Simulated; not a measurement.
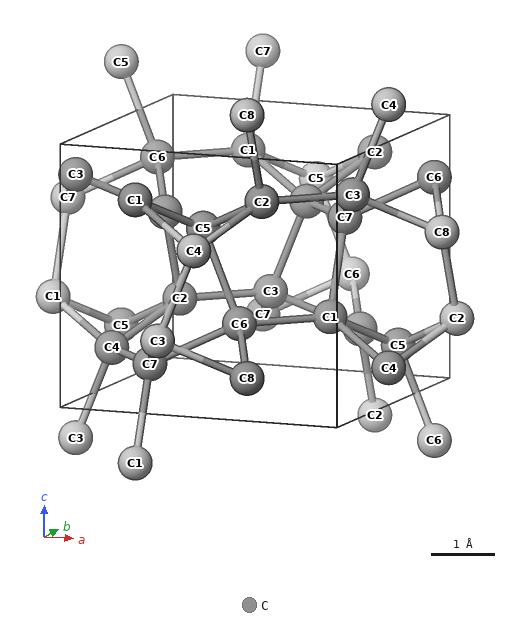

Figure 1. The structure as given in the input (ball-and-stick view of the cell 2 times as large as that of the calculation, set on its symmetry axes, seen slightly off an axis; neighbours outside the cell are drawn fainter; atoms are numbered from 1 in the order of the input). Near neighbours in the crystal (not all of them lie inside the picture): C has 4 C at 1.58 to 1.64 Å.

Run report: C, single-point calculation

- system: C (8 atoms in the cell)
- method: DFT, PBE, dispersion d4, plane waves, PAW, no spin polarisation

The structure was made by a generator, so it may or may not be a known phase. Figures and captions count atoms from 1; the log counts them from 0 in places.

Log:
```
Engine: dft, x86_64-unknown-linux-gnu
Pseudopotentials: kind: paw
Pseudopotential: C, paw, valence charge 4, recommended cutoff 420 eV (normal), C.paw
Functional definition: PBE
  parameter kappa = 0.804
  parameter beta = 0.06672455060314922
  exchange = pbe_x(kappa = kappa, mu = beta*pi^2/3)
  correlation = pbe_c(beta = beta)
Crystal: 8 atoms, lattice volume = 49.871 Å³
Basis set: ecut = 420 eV, 971 PW (Γ), exchange–correlation on 54×54×54 points (8 copies of the dense FFT grid, shifted against one another)
Bands: 24, of which v1, the nominal top of the filled ones, is band 16 counted from 1 (15 counted from 0)
Symmetry: 8 space group operations
Space group: I-42m (ITA 121), of the structure as read, at distance tolerance 3.7e-5 Å
k-points: 163 of 1728 (time reversal used)
Non-local potential: C, projectors of the file, l = 0: 2, l = 1: 2, l = 2: 1
PAW form: soft (Blöchl's): semilocal exchange-correlation on the pseudo side does not see the compensation charge
PAW one-centre angular grid: C, 110 points (default); XC on 64 Gauss nodes
Initial density: superposition of atomic densities (neutral atoms: chi_scale 0, normalization atom), corrected by the library's trained network
Initial wavefunctions: pseudopotential atomic-orbital guess
Functional: x = pbe(κ = 0.804, μ = 0.2195149727645171), c = pbe(β = 0.06672455060314922)
SCF iter   1: F=—  HF=-1997.109585 eV  |F-HF|=—  |Δ(HF+E_count)|=         —  Δρ=1.74e-2  dr2=1.24e-1  ethr=1.77e-3  ⟨swp⟩=6.1  Hψ=18510  notcnv=0  defer=1
preconditioner: auto → none  [insulator: Δε(μ)=0.570 eV  Ē_g=14.630 eV  σ=0.020 eV  W_gap=1.00  n_scr=12 (ndim 8)  ℏωp=29.7 eV  f_vac=0.002  D(μ)=0.00/eV (n_scr^D=0)  ε∞_Penn≈5.1]
SCF iter   2: F=—  HF=-1997.066929 eV  |F-HF|=—  |Δ(HF+E_count)|=   4.27e-2  Δρ=6.94e-3  dr2=1.01e-2  ethr=3.88e-4  ⟨swp⟩=2.2  Hψ=7585  notcnv=0  defer=358
SCF iter   3: F=—  HF=-1997.065241 eV  |F-HF|=—  |Δ(HF+E_count)|=   1.69e-3  Δρ=2.32e-3  dr2=1.04e-3  ethr=3.16e-5  ⟨swp⟩=2.8  Hψ=6039  notcnv=0  defer=195
automatic band count: iteration 3 solves 23 bands in place of 24: the levels show a gap, and the empty bands left out lie too high to hold charge; the band table lists the bands solved (type scf.n_extra_bands for more)
SCF iter   4: F=—  HF=-1997.065168 eV  |F-HF|=—  |Δ(HF+E_count)|=   7.29e-5  Δρ=2.07e-4  dr2=7.19e-6  ethr=3.24e-6  ⟨swp⟩=2.2  Hψ=6174  notcnv=0  defer=195
SCF iter   5: F=—  HF=-1997.065155 eV  |F-HF|=—  |Δ(HF+E_count)|=   1.27e-5  Δρ=4.14e-5  dr2=2.84e-7  ethr=2.25e-8  ⟨swp⟩=2.4  Hψ=5597  notcnv=0  defer=195
SCF iter   6: F=-1997.065155 eV  HF=-1997.065155 eV  |F-HF|=6.34e-9  |Δ(HF+E_count)|=   3.15e-7  Δρ=4.13e-6  dr2=3.30e-9  ethr=3.13e-10  ⟨swp⟩=8.6  Hψ=17188  notcnv=0
SCF 1 converged in 6 iterations: F = -1997.065155 eV  dr2 = 3.30e-9
  greatest PAW one-centre occupation: 0.645 electrons in one spin orbital (limit 2), on the C atom at site 7 (counted from 0), in its partial waves of l = 0
```

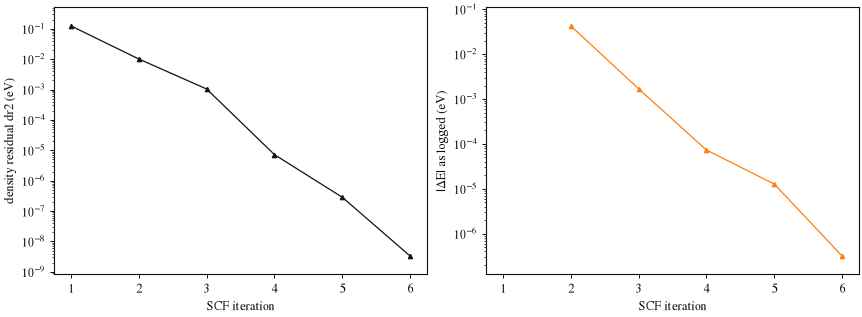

Figure 2. Convergence of the self-consistent field: density residual dr2 and size of the energy change against the SCF iteration. The residual falls at every step.

```
SCF converged after 6 iterations
Free energy (F): -1997.065155 eV
Harris-Foulkes:  -1997.065155 eV  (|F-HF|=6.34e-9)
Internal energy: -1997.065155 eV  (E = F + TS)
E sigma→0 (E₀):  -1997.065155 eV
Fermi energy:    11.746241 eV
--- Per-component energies (eV) ---
  E_band       = 104.291490
  E_kinetic    = 719.664859
  E_local      = -617.442873  (includes V_loc(G=0)·N_el)
  E_nonlocal   = 213.697880
  E_hartree    = 157.794068
  E_xc         = -384.887853
  E_vxc        = -477.492100  (∫ρ·V_xc dr)
  E_paw        = -790.956562  (= ΣΔE_a)
  E_vpaw       = -49.724507  (= ΣTr[D̂ρ^β])
  E_aug_tail   = 0.000062  (compensation charges beyond the density's cutoff)
  E_ewald      = -1293.380296
  E_disp       = -1.554440  (pairwise vdW)
  E_smearing   = -0.000000  (= −TS)
  E_closure    = 0.000000  (closes the sum)
  Σ components = -1997.065155   (vs F -1997.065155, Δ=0.00e0)
--- Forces (eV/Å), atoms counted from 1 ---
  atom   1  C     -0.00523774    -0.00298577    -0.00362424
  atom   2  C      0.00523774     0.00298577    -0.00362424
  atom   3  C     -0.00298577    -0.00523774    -0.00362424
  atom   4  C      0.00298577    -0.00523774     0.00362424
  atom   5  C     -0.00298577     0.00523774     0.00362424
  atom   6  C      0.00298577     0.00523774    -0.00362424
  atom   7  C     -0.00523774     0.00298577     0.00362424
  atom   8  C      0.00523774    -0.00298577     0.00362424
  max |Σ_I F_I| component: 6.82e-16 eV/Å
--- Stress (GPa, compression-positive) ---
       -4.688050       0.000000       0.000000
       -0.000000      -4.688050      -0.000000
        0.000000      -0.000000      -4.525847
  P = ⅓ Tr σ = -4.6340 GPa (-46.340 kbar)
--- Band table (eV; the first three rows and the last of 163) ---
  k-point 0: bands = ["-9.5835", "-2.4420", "0.1266", "0.1266", "0.4859", "0.6188", "1.1433", "1.1433", "1.4337", "4.6720", "4.6720", "5.7396", "8.5271", "10.3532", "10.4259", "10.4259", "15.8482", "16.7102", "19.4159", "19.4159", "19.4990", "19.7113", "20.4844"]
  k-point 1: bands = ["-9.5247", "-2.5448", "-0.9130", "0.1024", "0.5506", "0.7755", "1.2892", "1.4650", "1.9285", "4.6149", "4.8672", "5.9398", "8.6928", "9.5620", "10.2419", "10.9619", "16.0046", "16.7145", "18.8426", "19.1533", "19.2777", "20.0591", "20.1521"]
  k-point 2: bands = ["-9.3518", "-2.7845", "-2.1518", "-0.0285", "0.5051", "0.8094", "1.5212", "1.8044", "2.8965", "4.7516", "5.3705", "6.4462", "8.6903", "9.1009", "9.8052", "11.0318", "16.2961", "16.7562", "18.3723", "18.5755", "18.9017", "19.3873", "19.9961"]
  k-point 162: bands = ["-6.9311", "-4.4655", "-3.9771", "-3.9771", "-2.9630", "2.1258", "4.1322", "4.6734", "5.5232", "5.5232", "7.7208", "7.7208", "9.9056", "9.9056", "10.9897", "11.1490", "11.9772", "17.1899", "17.5181", "17.5501", "17.5501", "18.3020", "19.1305"]
```

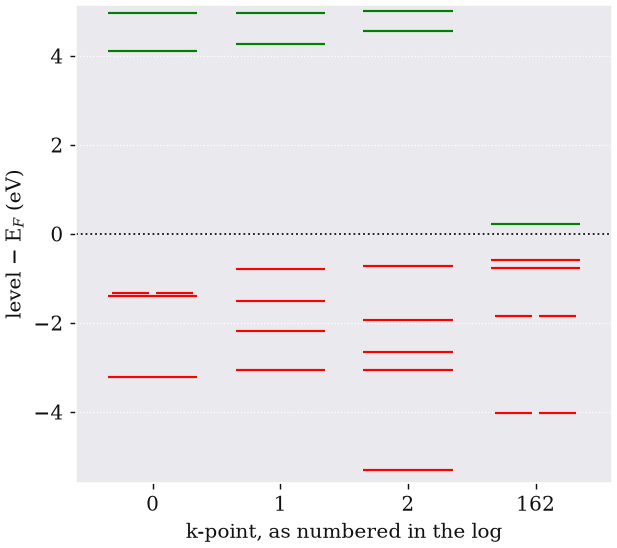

Figure 3. Kohn–Sham levels near the Fermi level (dotted) at the few k-points that the log prints; levels within 0.02 eV of each other stand side by side. Among these points the highest filled and lowest empty levels are 0.83 eV apart; the gap on the full mesh, 0.46 eV, has an edge at a point that isn't printed.

This output came from the following input.

Input file:
```yaml
crystal:
  lattice:
    - [-2.4063612167, 2.4063612167, 2.1531080246]
    - [2.4063612167, -2.4063612167, 2.1531080246]
    - [2.4063612167, 2.4063612167, -2.1531080246]
  atoms:
    - { symbol: C, position: [0.7584126548, 0.1215299056, 0.2325615886] }
    - { symbol: C, position: [0.888968317, 0.5258510662, 0.7674384114] }
    - { symbol: C, position: [0.1215299056, 0.7584126548, 0.2325615886] }
    - { symbol: C, position: [0.4741489338, 0.2415873452, 0.3631172508] }
    - { symbol: C, position: [0.8784700944, 0.111031683, 0.6368827492] }
    - { symbol: C, position: [0.5258510662, 0.888968317, 0.7674384114] }
    - { symbol: C, position: [0.2415873452, 0.4741489338, 0.3631172508] }
    - { symbol: C, position: [0.111031683, 0.8784700944, 0.6368827492] }
basis:
  ecutwfc: 420
kpoints:
  mp_grid: { grid: [12, 12, 12] }
hamiltonian:
  xc: pbe
  dispersion: d4
scf:
  occupations: { method: gaussian, width: 0.02 }
  algorithm: density_mixing
output:
  forces: true
  eigenvalues: true
  stress: true
```

Launched with:
```bash
dft run input.yaml --threads 1 --pin off --max-ram 2560MiB --backend cpu --events-out ev --progress --plain --runs-dir out
```

Summary:

```csv
quantity,value
outcome,converged
space group (tolerance 0.01 Å),I-42m (121)
electrons treated,32
free energy,−1997.0652 eV
Fermi energy,11.746 eV
gap on the k-point mesh,0.46 eV
pressure,−4.63 GPa
largest force (length of the vector),0.007 eV/Å
hardware,"1 thread of AMD EPYC (Zen 3), 24 GiB of memory available, shared host"
wall time,14 s
peak memory,0.51 GiB
```

Remarks:

Settings chosen away from the usual ones: hamiltonian.dispersion set to d4; scf.algorithm set to density_mixing.
